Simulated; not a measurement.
# How the valence spectrum of TlF changes with photon energy

TlF in the orthorhombic space group Fmmm; a = 5.180 Å, b = 5.495 Å and c = 6.080 Å. Calculated with the LDA functional (a plane-wave cutoff of 420 eV and 8 × 8 × 8 k-points); the density of states was taken on 12 × 12 × 12 k-points. Each shell's density of states is weighted with its atomic cross section and broadened (Gaussian of 0.45 eV, Lorentzian of 0.2 eV growing by 0.03 eV per eV of depth).

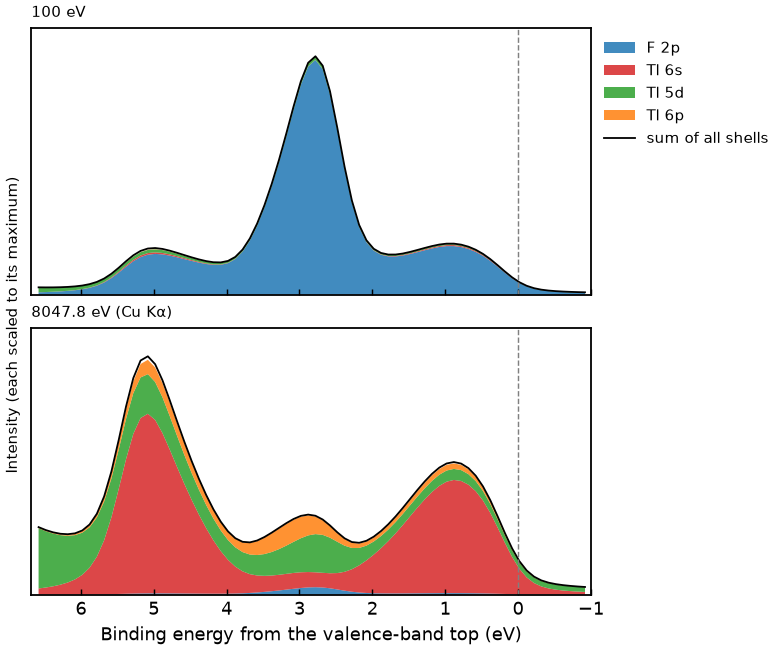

At 100 eV the plotted intensity is almost purely F 2p (95 %). At 8047.8 eV the plotted intensity is mostly Tl 6s (62 %) with Tl 5d (27 %). The share of Tl 6s grows the most on going to the higher photon energy. Between 100 and 8047.8 eV the cross section per electron falls by a factor of 2.0 × 10⁶ for F 2p and of 570 for Tl 6s. Other strong lines lie outside the plot: Tl 5d at 9.4 eV and F 2s at 20.8 eV (with 8047.8 eV photons). Measured levels of such inner shells lie deeper. Spin–orbit coupling, left out here, splits the Tl 5d line. With the lifetime broadening chosen here, their tails reach into the plot and count in the shares.

The levels are Kohn–Sham ones, so measured peaks can lie elsewhere, and satellites and background are missing. Spin–orbit coupling is left out. It splits the 6p states of Tl by over 1 eV, so the real states there look different. The Tl 5d level splits in two as well.

Cost of the run (SCF, fields at the nuclei and DOS, LDA, TlF, 2 atoms, k-mesh 8×8×8, cutoff 420 eV, dense mesh 12×12×12): 3.5 s of wall time on 4 threads of Intel Xeon Platinum 8488C (Sapphire Rapids), shared host.
